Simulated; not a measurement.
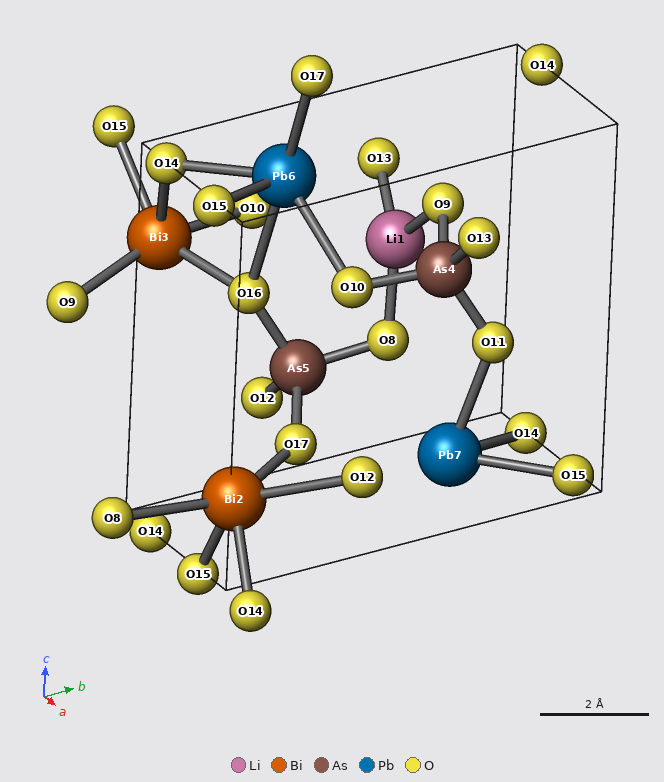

Figure 1. The structure as given in the input (ball-and-stick view of the cell of the calculation, seen slightly off an axis; bonded neighbours outside the cell are drawn too; atoms are numbered from 1 in the order of the input).

# Single-point calculation, with input and output: LiBi$_{2}$Pb$_{2}$As$_{2}$O$_{10}$

- system: LiBi$_{2}$Pb$_{2}$As$_{2}$O$_{10}$ (P1, 17 atoms in the cell)
- method: DFT PBE, scalar-relativistic, plane waves, PAW, no spin polarisation

The structure derives from a Materials Project entry. Figures and captions count atoms from 1; the log counts them from 0 in places.

Input
```yaml
crystal:
  lattice:
    - [6.0002040142, 0.0, 0.0]
    - [2.8846743511, 6.7378374341, 0.0]
    - [0.9634998724, 2.2862596908, 6.968020373]
  atoms:
    - { symbol: Li, position: [0.167366, 0.647325, 0.601103] }
    - { symbol: Bi, position: [0.963396, 0.020797, 0.235152] }
    - { symbol: Bi, position: [0.06364, 0.039828, 0.746114] }
    - { symbol: As, position: [0.674779, 0.639702, 0.630475] }
    - { symbol: As, position: [0.297777, 0.363681, 0.356585] }
    - { symbol: Pb, position: [0.417811, 0.270046, 0.928612] }
    - { symbol: Pb, position: [0.663235, 0.680885, 0.114087] }
    - { symbol: O, position: [0.225975, 0.622737, 0.346949] }
    - { symbol: O, position: [0.382759, 0.711166, 0.727362] }
    - { symbol: O, position: [0.749526, 0.374114, 0.669381] }
    - { symbol: O, position: [0.666206, 0.783266, 0.391699] }
    - { symbol: O, position: [0.08874, 0.328524, 0.238847] }
    - { symbol: O, position: [0.874256, 0.674879, 0.749803] }
    - { symbol: O, position: [0.256956, 0.996448, 0.000981] }
    - { symbol: O, position: [0.794441, 0.979319, 0.006266] }
    - { symbol: O, position: [0.317154, 0.216788, 0.602278] }
    - { symbol: O, position: [0.574551, 0.289383, 0.228379] }
basis:
  ecutwfc: 420
  fft_grid_basis: typed
kpoints:
  mp_grid: { grid: [6, 4, 4] }
hamiltonian:
  xc: pbe
  pseudopotentials: { kind: paw }
scf:
  occupations: { method: gaussian, width: 0.05 }
  n_extra_bands: 17
output:
  forces: true
  stress: false
  eigenvalues: true
  bader: false
  write_density: false
  volumetric_format: npy
  band_densities:
    - { e_range: [-0.25, 0.25] }
    - { e_range: [-1.2, 0.0] }
    - { e_range: [0.0, 1.2] }
    - { e_range: [-6.42, -2.78] }
    - { e_range: [-7.89, -6.78] }
    - { e_range: [-9.45, -8.36] }
    - { e_range: [-13.06, -10.21] }
  dos:
    e_range: [-30, 8]
    de: 0.02
    method: { smearing: { sigma: 0.03, scheme: gaussian } }
    projected: { site_lists: { As: [As], Bi: [Bi], Li: [Li], O: [O], Pb: [Pb] } }
checkpoint:
  read: start.run
  write: ck
  compress: false
  write_wavefunctions: false
  write_every: 100000
```

Run on 4 threads of Arm Neoverse N1, 98 GiB of memory available, shared host.

Command:
```bash
dft run input.yaml --threads 4 --pin off --max-ram 8192MiB --backend cpu --events-out ev --progress --plain --runs-dir out
```

Output
```
scf.n_extra_bands = 17 over 76 filled bands (N_el = 151.0): the run solves 93 bands
Engine: dft, aarch64-unknown-linux-gnu
Pseudopotentials: kind: paw
Pseudopotential: Li, paw, valence charge 3, recommended cutoff 420 eV (normal), Li.paw
Pseudopotential: Bi, paw, valence charge 15, recommended cutoff 420 eV (normal), Bi.paw
Pseudopotential: As, paw, valence charge 15, recommended cutoff 420 eV (normal), As.paw
Pseudopotential: Pb, paw, valence charge 14, recommended cutoff 420 eV (normal), Pb.paw
Pseudopotential: O, paw, valence charge 6, recommended cutoff 420 eV (normal), O.paw
Functional definition: PBE
  parameter kappa = 0.804
  parameter beta = 0.06672455060314922
  exchange = pbe_x(kappa = kappa, mu = beta*pi^2/3)
  correlation = pbe_c(beta = beta)
Crystal: 17 atoms, lattice volume = 281.706 Å³
Basis set: ecut = 420 eV, 5483 PW (Γ), exchange–correlation on 90×100×100 points (8 copies of the dense FFT grid, shifted against one another)
Bands: 93, of which v1, the nominal top of the filled ones, is band 76 counted from 1 (75 counted from 0)
Symmetry: 1 space group operations
Space group: P1 (ITA 1), of the structure as read, at distance tolerance 6.6e-5 Å
k-points: 52 of 96 (time reversal used)
Non-local potential: Li, projectors of the file, l = 0: 3, l = 1: 2, l = 2: 1
Non-local potential: Bi, projectors of the file, l = 0: 2, l = 1: 2, l = 2: 2, l = 3: 2
Non-local potential: As, projectors of the file, l = 0: 2, l = 1: 2, l = 2: 3, l = 3: 1
Non-local potential: Pb, projectors of the file, l = 0: 2, l = 1: 2, l = 2: 2, l = 3: 2
Non-local potential: O, projectors of the file, l = 0: 2, l = 1: 2, l = 2: 1
PAW form: soft (Blöchl's): semilocal exchange-correlation on the pseudo side does not see the compensation charge
PAW one-centre angular grid: Li, 110 points (default); XC on 64 Gauss nodes
PAW one-centre angular grid: Bi, 590 points (default); XC on 64 Gauss nodes
PAW one-centre angular grid: As, 590 points (default); XC on 64 Gauss nodes
PAW one-centre angular grid: Pb, 590 points (default); XC on 64 Gauss nodes
PAW one-centre angular grid: O, 110 points (default); XC on 64 Gauss nodes
Initial density: read from a saved state, or passed on in memory by an earlier SCF of this step, an earlier step, the calling program or the single point that the run made first
Stability of the state it starts from, as read at its close in the unpolarized treatment: not read negative (Ritz values of 1 − χ₀K, real part plus size of imaginary part, from 0.98 to 1.1, by its mixing steps under no symmetry)
Initial wavefunctions: pseudopotential atomic-orbital guess
Functional: x = pbe(κ = 0.804, μ = 0.2195149727645171), c = pbe(β = 0.06672455060314922)
iter 1 solved again at ethr=9.16e-8 eV; its pass at ethr=3.10e-3 eV (dr2=1.38e-4 eV) is discarded
SCF iter   1: F=—  HF=-64193.876310 eV  |F-HF|=—  |Δ(HF+E_count)|=         —  Δρ=4.05e-6  dr2=6.74e-8  ethr=9.16e-8  ⟨swp⟩=4.0  Hψ=33559  notcnv=0
preconditioner: auto → LDOS  [metal: Δε(μ)=0.013 eV  Ē_g=15.847 eV  σ=0.050 eV  W_gap=0.14  n_scr=74 (ndim 8)  ℏωp=25.1 eV  f_vac=0.098  D(μ)=3.36/eV (n_scr^D=16)  β→1.0]
SCF iter   2: F=—  HF=-64193.876312 eV  |F-HF|=—  |Δ(HF+E_count)|=   2.66e-6  Δρ=4.35e-6  dr2=6.20e-8  ethr=4.46e-11  ⟨swp⟩=8.9  Hψ=25150  notcnv=0
SCF iter   3: F=-64193.876312 eV  HF=-64193.876312 eV  |F-HF|=3.55e-9  |Δ(HF+E_count)|=   1.01e-8  Δρ=1.96e-6  dr2=1.65e-8  ethr=4.10e-11  ⟨swp⟩=2.0  Hψ=15275  notcnv=0
SCF 1 converged in 3 iterations: F = -64193.876312 eV  dr2 = 1.65e-8
  greatest PAW one-centre occupation: 1.000 electrons in one spin orbital (limit 2), on the Li atom at site 0 (counted from 0), in its partial waves of l = 0
SCF converged after 3 iterations
Free energy (F): -64193.876312 eV
Harris-Foulkes:  -64193.876312 eV  (|F-HF|=3.55e-9)
Internal energy: -64193.872110 eV  (E = F + TS)
E sigma→0 (E₀):  -64193.874211 eV
Entropy (-TS):   -0.004202 eV (-0.247 meV/atom)
Fermi energy:    9.021773 eV
--- Per-component energies (eV) ---
  E_band       = -1165.232061
  E_kinetic    = 3143.912319
  E_local      = -14008.685425  (includes V_loc(G=0)·N_el)
  E_nonlocal   = 945.317572
  E_hartree    = 5785.848554
  E_xc         = -1649.034991
  E_vxc        = -1663.527689  (∫ρ·V_xc dr)
  E_paw        = -47412.834426  (= ΣΔE_a)
  E_vpaw       = -1153.967476  (= ΣTr[D̂ρ^β])
  E_aug_tail   = 0.023225  (compensation charges beyond the density's cutoff)
  E_ewald      = -10998.418938
  E_smearing   = -0.004202  (= −TS)
  E_closure    = -0.000000  (closes the sum)
  Σ components = -64193.876312   (vs F -64193.876312, Δ=0.00e0)
--- Forces (eV/Å), atoms counted from 1 ---
  atom   1  Li    -0.00567505    -0.00450932    -0.01018471
  atom   2  Bi    -0.03287711    -0.00842273    -0.09609852
  atom   3  Bi     0.06653127     0.03522939     0.04184021
  atom   4  As     0.08605323    -0.01431990    -0.03045247
  atom   5  As    -0.02988676     0.06712641    -0.02671825
  atom   6  Pb     0.00504967    -0.01307132     0.02518999
  atom   7  Pb    -0.00141680    -0.02177357     0.02483149
  atom   8  O     -0.03448460    -0.25527043     0.10133395
  atom   9  O      0.19186985    -0.12800232    -0.12872663
  atom  10  O      0.00916770     0.29850382    -0.04315624
  atom  11  O     -0.03297534    -0.09852880     0.34160915
  atom  12  O      0.24995313     0.10282794     0.10770703
  atom  13  O     -0.21714116    -0.12967121    -0.20087509
  atom  14  O     -0.06292032     0.00784641    -0.09382351
  atom  15  O      0.01547274     0.00914744     0.06680053
  atom  16  O     -0.00799682     0.06058446    -0.19880629
  atom  17  O     -0.19871084     0.09228518     0.11951465
  max |Σ_I F_I| component: 1.85e-5 eV/Å
--- Band table (eV; the first three rows and the last of 52) ---
  k-point 0: bands = ["-37.1145", "-29.6698", "-29.6576", "-29.6475", "-29.5860", "-29.5677", "-29.5026", "-29.4961", "-29.4888", "-29.4360", "-29.4205", "-15.7513", "-15.7241", "-15.6620", "-15.6390", "-15.6170", "-15.4468", "-15.3950", "-15.3761", "-15.3536", "-15.3123", "-12.9145", "-12.5720", "-11.1071", "-10.9531", "-10.9086", "-10.8418", "-10.7063", "-10.6569", "-10.6145", "-10.2116", "-8.9141", "-8.8850", "-8.8678", "-8.8599", "-8.8481", "-8.8223", "-8.8108", "-8.7933", "-8.7375", "-8.4267", "-3.5555", "-3.3548", "-1.7610", "-1.6066", "-0.3981", "0.6323", "1.2272", "1.3291", "1.5476", "1.7655", "2.0528", "2.2103", "2.6523", "3.0739", "3.3440", "3.6770", "3.8180", "4.0237", "4.1613", "4.3493", "4.3724", "4.4258", "4.4767", "4.7498", "4.8573", "4.9567", "5.0138", "5.1011", "5.2502", "5.3114", "5.4325", "5.4878", "5.6700", "5.9668", "8.9595", "9.7598", "10.1399", "10.6753", "10.7545", "10.9166", "11.2238", "11.3399", "11.7535", "11.8952", "12.1283", "12.5824", "12.7354", "12.9287", "13.5084", "13.9596", "14.2201", "14.3697"]
  k-point 1: bands = ["-37.1145", "-29.6698", "-29.6576", "-29.6475", "-29.5860", "-29.5677", "-29.5026", "-29.4961", "-29.4888", "-29.4360", "-29.4205", "-15.7507", "-15.7244", "-15.6616", "-15.6389", "-15.6159", "-15.4465", "-15.3949", "-15.3763", "-15.3557", "-15.3124", "-12.8998", "-12.5676", "-11.2185", "-10.9455", "-10.8779", "-10.8062", "-10.7148", "-10.6543", "-10.6146", "-10.2039", "-8.9140", "-8.8851", "-8.8663", "-8.8586", "-8.8457", "-8.8243", "-8.8072", "-8.7870", "-8.7209", "-8.4258", "-3.8501", "-3.1054", "-1.6990", "-1.4307", "-0.3835", "0.3922", "1.2044", "1.3323", "1.5671", "1.7147", "1.9787", "2.0624", "2.7630", "3.2088", "3.4308", "3.5199", "3.8095", "3.9986", "4.0916", "4.2908", "4.4153", "4.4926", "4.6701", "4.7238", "4.8531", "4.9305", "5.0659", "5.1417", "5.2151", "5.2819", "5.4299", "5.5649", "5.6894", "5.9795", "8.9869", "9.6893", "9.9498", "10.2708", "10.7685", "10.9852", "11.2340", "11.4541", "11.8701", "12.0299", "12.2307", "12.3654", "12.8210", "12.9507", "13.5881", "13.8439", "14.1684", "14.3054"]
  k-point 2: bands = ["-37.1145", "-29.6698", "-29.6576", "-29.6475", "-29.5860", "-29.5677", "-29.5026", "-29.4961", "-29.4888", "-29.4360", "-29.4205", "-15.7500", "-15.7248", "-15.6612", "-15.6388", "-15.6149", "-15.4459", "-15.3948", "-15.3766", "-15.3579", "-15.3126", "-12.8845", "-12.5632", "-11.2939", "-10.9518", "-10.8784", "-10.7582", "-10.7340", "-10.6422", "-10.6166", "-10.1968", "-8.9139", "-8.8851", "-8.8651", "-8.8576", "-8.8437", "-8.8254", "-8.8070", "-8.7759", "-8.7060", "-8.4248", "-4.0077", "-2.9975", "-1.6374", "-1.2171", "-0.2381", "-0.0151", "1.1607", "1.3083", "1.6059", "1.7739", "1.8297", "2.0099", "2.7425", "3.2666", "3.5072", "3.5525", "3.8341", "4.0084", "4.0949", "4.2289", "4.3702", "4.5300", "4.6124", "4.7466", "4.8579", "4.9796", "5.0834", "5.1020", "5.2144", "5.3473", "5.4654", "5.5602", "5.8125", "5.9586", "9.0041", "9.4838", "9.8916", "10.1525", "10.6620", "11.0531", "11.2083", "11.4366", "11.8822", "12.1227", "12.2760", "12.5209", "12.7358", "13.0576", "13.6371", "13.7618", "14.0255", "14.3243"]
  k-point 51: bands = ["-37.1145", "-29.6698", "-29.6576", "-29.6475", "-29.5860", "-29.5677", "-29.5026", "-29.4961", "-29.4888", "-29.4360", "-29.4205", "-15.7501", "-15.7252", "-15.6615", "-15.6388", "-15.6148", "-15.4487", "-15.3948", "-15.3769", "-15.3570", "-15.3121", "-12.8633", "-12.5333", "-11.1301", "-10.9998", "-10.9467", "-10.8692", "-10.7662", "-10.6528", "-10.5763", "-10.2170", "-8.9136", "-8.8818", "-8.8647", "-8.8547", "-8.8472", "-8.8315", "-8.8082", "-8.7766", "-8.6678", "-8.5560", "-3.5087", "-2.9490", "-1.8732", "-1.2548", "-0.3675", "0.0092", "1.2873", "1.4359", "1.4787", "1.8135", "2.0470", "2.1735", "2.8106", "3.1520", "3.3407", "3.5740", "3.6149", "3.6536", "3.9490", "4.0619", "4.3821", "4.4745", "4.5939", "4.6884", "4.8458", "4.9148", "4.9228", "4.9906", "5.1154", "5.3083", "5.4207", "5.5577", "6.0224", "6.1283", "9.5234", "9.6816", "10.0608", "10.1351", "10.8257", "11.1315", "11.2708", "11.6773", "11.8294", "11.9971", "12.2780", "12.4984", "12.6854", "12.9102", "13.6338", "13.9085", "14.3376", "14.4736"]
--- Band densities, each state counted as filled ---
  window                                       electrons  max residual (eV)  cut levels
  e_range: [-0.25, 0.25]                        1.250000             1.8e-4           0
  e_range: [-1.2, 0]                            1.041667             2.8e-6           0
  e_range: [0, 1.2]                             5.750000             1.9e-4           0
  e_range: [-6.42, -2.78]                      44.000000             1.8e-6           0
  e_range: [-7.89, -6.78]                      12.000000             2.3e-6           0
  e_range: [-9.45, -8.36]                       4.000000             2.3e-6           0
  e_range: [-13.06, -10.21]                     8.000000             2.3e-6           0
```

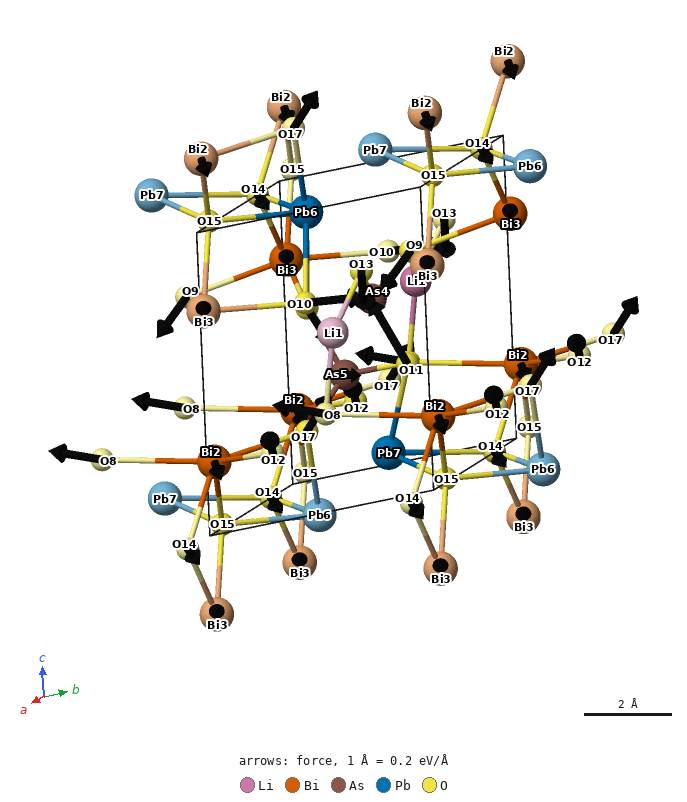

Figure 2. Forces on the atoms as black arrows (ball-and-stick view of the cell of the calculation, seen slightly off an axis; neighbours outside the cell are drawn fainter; atoms are numbered from 1 in the order of the input); the smallest are left out. The largest act on O11 (0.36 eV/Å); O13 (0.32 eV/Å); O10 (0.30 eV/Å); O12 (0.29 eV/Å), among others. The geometry is not a stationary point of this energy.

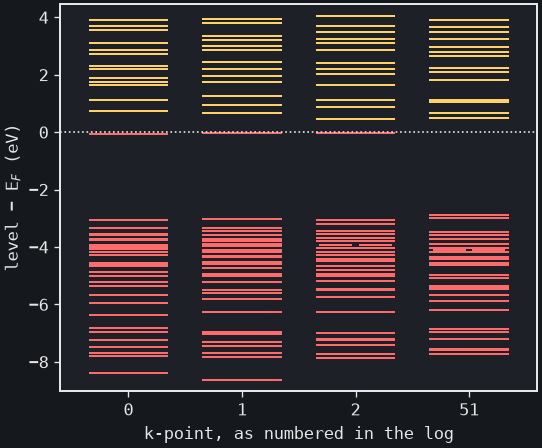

Figure 3. Kohn–Sham levels near the Fermi level (dotted) at the few k-points that the log prints; levels within 0.02 eV of each other stand side by side. The system is metallic on the full mesh.

Summary

- outcome: converged
- space group (tolerance 0.01 Å): P1 (1)
- electrons treated: 151
- free energy: −64193.8763 eV
- Fermi energy: 9.022 eV
- gap on the k-point mesh: none (metallic)
- largest force (length of the vector): 0.357 eV/Å
- wall time: 77 s (CPU time 5.1 min)
- peak memory: 1.4 GiB

Remarks

Spin–orbit coupling is left out, which matters for Bi and Pb. The cell holds an odd number of electrons but the run has no spin polarisation, so it comes out as a metal.
